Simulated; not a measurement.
**Single-point calculation of CH$_{5}$BSSi (charge +1)**

System: CH$_{5}$BSSi, charge +1, multiplicity 2.
Method: UKS B2GP-PLYP/pcseg-2.

The geometry was changed on purpose from one at this level: PBE0-D4/def2-TZVP. Figures and captions count atoms from 1; the log counts them from 0 in places.

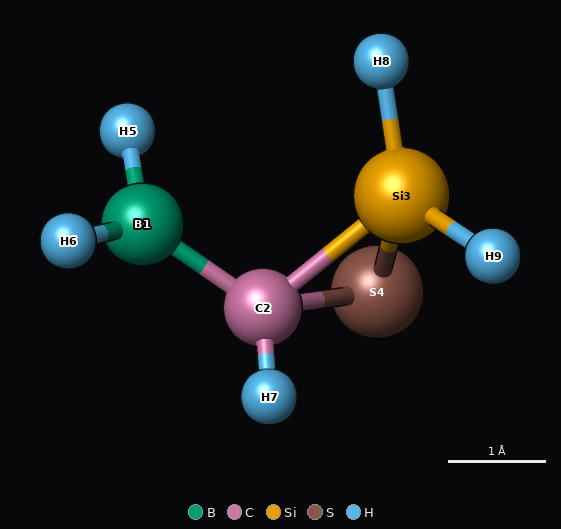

**Figure 1.** The input geometry (ball-and-stick view, seen on its broad side; atoms are numbered from 1 in the order of the input). Bond lengths as drawn: B–C 1.53 Å, B–H 1.19 Å, C–H 1.03 Å, C–S 1.85 Å, C–Si 1.89 Å, H–Si 1.42 to 1.50 Å and S–Si 2.06 Å.

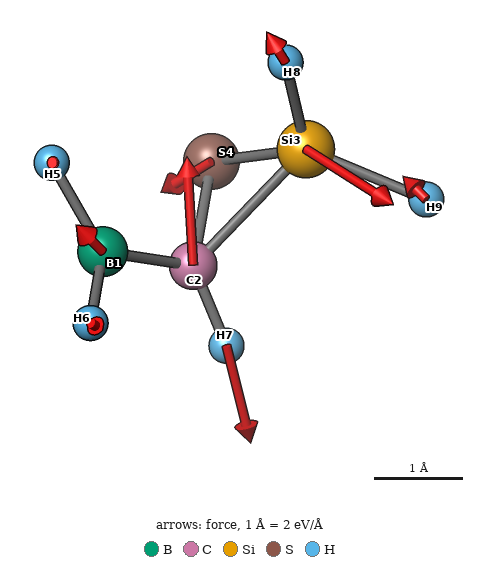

**Figure 2.** Forces on the atoms as red arrows (ball-and-stick view, seen at a tilt; atoms are numbered from 1 in the order of the input). The largest act on Si3 (2.94 eV/Å); C2 (2.54 eV/Å); H7 (2.48 eV/Å); S4 (1.70 eV/Å), among others. The geometry is not a stationary point of this energy.

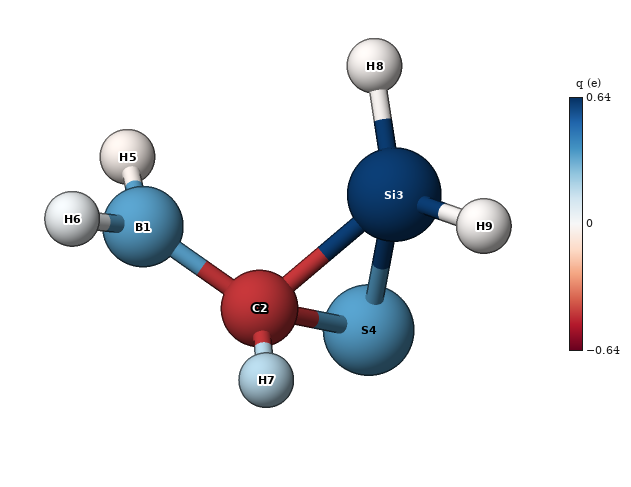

**Figure 3.** Mulliken charges, as the colour of each atom (ball-and-stick view, seen at a tilt; atoms are numbered from 1 in the order of the input). By element: B +0.35, C −0.46, Si +0.61, S +0.35 and H −0.03 to +0.18 e.

These pictures come from the run below.

Input:
```yaml
crystal:
  periodic: [false, false, false]
  atoms:
    - {symbol: B, position_ang: [0.102538, 1.312578, -0.603695]}
    - {symbol: C, position_ang: [-0.776760, 0.115533, -0.231216]}
    - {symbol: Si, position_ang: [0.397840, -1.095195, 0.629789]}
    - {symbol: S, position_ang: [-0.683334, -1.527182, -1.065956]}
    - {symbol: H, position_ang: [1.042906, 1.176666, -1.314077]}
    - {symbol: H, position_ang: [-0.023140, 2.371484, -0.077830]}
    - {symbol: H, position_ang: [-1.681778, 0.246099, 0.232851]}
    - {symbol: H, position_ang: [1.800857, -0.875038, 0.625362]}
    - {symbol: H, position_ang: [-0.191939, -1.576502, 1.921259]}
basis:
  gaussian: {orbitals: pcseg-2}
total_charge: 1
magnetization: {spin_polarized: true, initial_magnetization: 1}
hamiltonian: {xc: {name: B2GP-PLYP}}
accuracy: high
output: {forces: true}
```

Launch command:
```bash
dft run in.yaml --threads 2 --pin off --events-out ev --progress --plain --max-ram 4352MiB
```

The program's output:
```
Functional definition: B2GP-PLYP
  name "B2GP-PLYP"
  cite "Karton, Tarnopolsky, Lamère, Schatz & Martin, J. Phys. Chem. A 112, 12868 (2008) doi:10.1021/jp801805p"
  cite "Becke, Phys. Rev. A 38, 3098 (1988) doi:10.1103/PhysRevA.38.3098"
  cite "Lee, Yang & Parr, Phys. Rev. B 37, 785 (1988) doi:10.1103/PhysRevB.37.785"
  parameter a = 0.65
  parameter c = 0.36
  exchange = (1 - a)*b88_x + a*exact_x
  correlation = (1 - c)*lyp_c + c*(mp2_os + mp2_ss)
3585 factors; integrals over basis functions are off by at most 7.3e-9 eV
mean field evaluation 1: about -20473.9065 eV, gradient 3.9e1 eV
mean field evaluation 2: about -20474.0925 eV, gradient 3.9e1 eV
mean field evaluation 4: about -20481.6977 eV, gradient 5.3e0 eV
mean field evaluation 8: about -20481.9314 eV, gradient 6.8e-1 eV
mean field evaluation 16: about -20481.9467 eV, gradient 1.8e-2 eV
mean field evaluation 32: about -20481.9468 eV, gradient 3.6e-6 eV
mean field -20481.94677252 eV, -752.6976607281 hartree, gradient 7.2e-8 eV, S^2 0.758883; 2 other end points of the search recorded, 0 dependent functions left out
12 core orbitals not correlated: weight in the atoms' cores, before any rotation towards them, 1.000 or more for the frozen orbitals, at most 0.000 for the correlated occupied ones
reference -20481.94679441 eV, -752.6976615324 hartree; 11, 10 occupied and 175, 176 virtual orbitals, 3585 factors
second order -16.17449910 eV of doubles, -0.00000000 eV of singles
the calculation of the forces begins
Total energy: -20487.76961409 eV, -752.9116462086 hartree
Atom 0 at     0.102538     1.312578    -0.603695 Å, force     0.936177     0.414549    -0.394942 eV/Å
Atom 1 at    -0.776760     0.115533    -0.231216 Å, force     2.108384    -1.186977    -0.771718 eV/Å
Atom 2 at     0.397840    -1.095195     0.629789 Å, force    -0.150669     0.648192     2.867810 eV/Å
Atom 3 at    -0.683334    -1.527182    -1.065956 Å, force    -1.074369     0.414937    -1.243833 eV/Å
Atom 4 at     1.042906     1.176666    -1.314077 Å, force    -0.146386    -0.186046    -0.052409 eV/Å
Atom 5 at    -0.023140     2.371484    -0.077830 Å, force    -0.424627    -0.354075     0.077496 eV/Å
Atom 6 at    -1.681778     0.246099     0.232851 Å, force    -2.356851     0.356698     0.699659 eV/Å
Atom 7 at     1.800857    -0.875038     0.625362 Å, force     0.826699     0.089216    -0.407064 eV/Å
Atom 8 at    -0.191939    -1.576502     1.921259 Å, force     0.281642    -0.196494    -0.774999 eV/Å
Dipole moment:     0.027509    -0.234184     0.181132 e Å
```

Summary:

- outcome: converged
- total energy: −20487.7696 eV
- mean-field energy: −20481.9468 eV
- ⟨S²⟩: 0.759
- SCF solution under orbital rotations: stable
- largest force (length of the vector): 2.944 eV/Å
- hardware: 2 threads of Arm Neoverse V1, 23 GiB of memory available, shared host
- wall time: 1.9 min (CPU time 3.8 min)
- peak memory: 1.5 GiB
